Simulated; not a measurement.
# Slabs cut along (100) from CaO: ionisation potential against thickness (PBEsol, PAW set soft_1)

How thick must slabs cut along (100) from CaO be for steady band edges?

All values are computed: unnamed code, PBEsol, plane waves, PAW set soft_1, scalar-relativistic unless marked; slabs or sheets with vacuum, the vacuum level from the planar mean of the electrostatic potential. 1×1 cells on a fixed bulk lattice, relaxed; L is the slab's thickness including one mean plane spacing.

| L (Å) | atoms | ionisation potential (eV) | affinity (eV) | gap (eV) |
| --- | --- | --- | --- | --- |
| 9.5 | 8 | 4.14 | 1.10 | 3.04 |
| 14.3 | ? | ? | ? | ? |
| 19.1 | 16 | 4.17 | 1.03 | 3.14 |
| 23.8 | 20 | 4.17 | 1.03 | 3.14 |

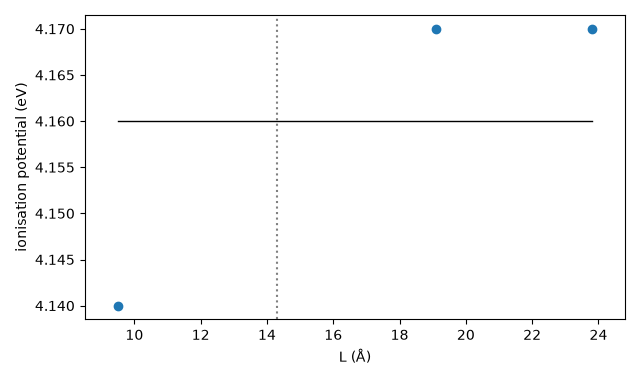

The shown rows (points), the fit (line) and the place of the withheld row (dotted).

**Fit.** The shown values lie within 0.02 eV of their mean, 4.16 eV, drifting one way as the slab thickens. The mean serves as the estimate. The gap goes from 3.04 to 3.14 eV, so it doesn't close as confined bulk bands would. In the thickest slab the valence top (47 % in the top region, 1 % in the middle) and the lowest empty level (41 % in the top region, 0 % in the middle) keep to the faces, so a surface state forms that edge.

**The withheld row.** The prediction is the mean = 4.16 eV. The run gave atoms 12, ionisation potential 4.16 eV, affinity 1.05 eV, gap 3.11 eV. The miss in ionisation potential is +0.00 eV, within the scatter of the fitted rows.

Kohn–Sham gaps are too small, so the affinities are too large and the ionisation potentials usually too small; differences between like compounds are more trustworthy than the values.

Wall times in the study that this comes from, which may hold more runs than are used here (PBEsol, CaO, cutoff 420 eV), on shared hosts:

| run | atoms | k-mesh | hardware | wall time |
| --- | --- | --- | --- | --- |
| relaxation of atoms | 8 | 10×10×1 | 4 threads of Intel Xeon Platinum 8259CL at 2.50GHz (Skylake/Cascade Lake) | 23 s |
| SCF, states at listed k-points and DOS | 8 | 12×12×1 | 4 threads of Intel Xeon Platinum 8259CL at 2.50GHz (Skylake/Cascade Lake) | 15 s |
| relaxation of atoms | 12 | 10×10×1 | 4 threads of Arm Neoverse V2 | 20 s |
| SCF, states at listed k-points and DOS | 12 | 12×12×1 | 4 threads of Arm Neoverse V2 | 16 s |
| relaxation of atoms | 16 | 10×10×1 | 4 threads of Arm Neoverse V1 | 40 s |
| SCF, states at listed k-points and DOS | 16 | 12×12×1 | 4 threads of Arm Neoverse V1 | 33 s |
| relaxation of atoms | 20 | 10×10×1 | 4 threads of Arm Neoverse V2 | 49 s |
| SCF, states at listed k-points and DOS | 20 | 12×12×1 | 4 threads of Arm Neoverse V2 | 45 s |
